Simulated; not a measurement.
Read the following structure.

```
CELL_PARAMETERS angstrom
3.32071 0.00000 0.00000
0.00000 10.16217 0.00000
0.00000 0.00000 4.16940
ATOMIC_POSITIONS crystal
P 0.00000 0.60667 0.92815
P 0.50000 0.89333 0.07185
P 0.00000 0.89333 0.42815
P 0.50000 0.60667 0.57185
P 0.50000 0.10667 0.92815
P 0.00000 0.39333 0.07185
P 0.50000 0.39333 0.42815
P 0.00000 0.10667 0.57185
```

### Summarise the structure in words.

The element is phosphorus. Symmetry: Cmce (No. 64), base-centred orthorhombic lattice. The cell holds eight atoms. Each P is bonded to three P in a trigonal pyramidal arrangement at 2.23 to 2.25 Å. The contacts within bonding distance build P layers parallel to (010).

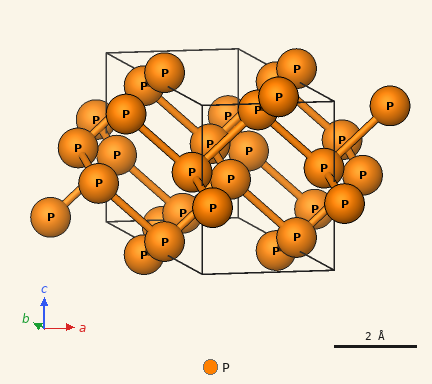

The image is a ball-and-stick drawing of a crystal, viewed slightly off an axis. The conventional unit cell is outlined; an atom on or near a face, edge or corner is repeated at each equivalent position. Atoms of adjacent cells appear where they bond to atoms in the box. Colours: phosphorus orange.

The model was built from a structure listed in the Materials Project. The geometry was optimised with DFT, PBE-D3(BJ), plane waves, PAW.

Time and hardware: the PBE-D3(BJ) relaxation behind this (4 atoms in its input) took 17 s of wall time on 2 threads of AMD EPYC 7R13 (Zen 3), with a peak memory of 0.55 GiB. The command was `dft run input.yaml --threads 2 --pin off --max-ram 29491MiB --backend cpu --events-out ev --progress --plain --runs-dir out`. The host was shared, so the time is rough. The program was a development build.
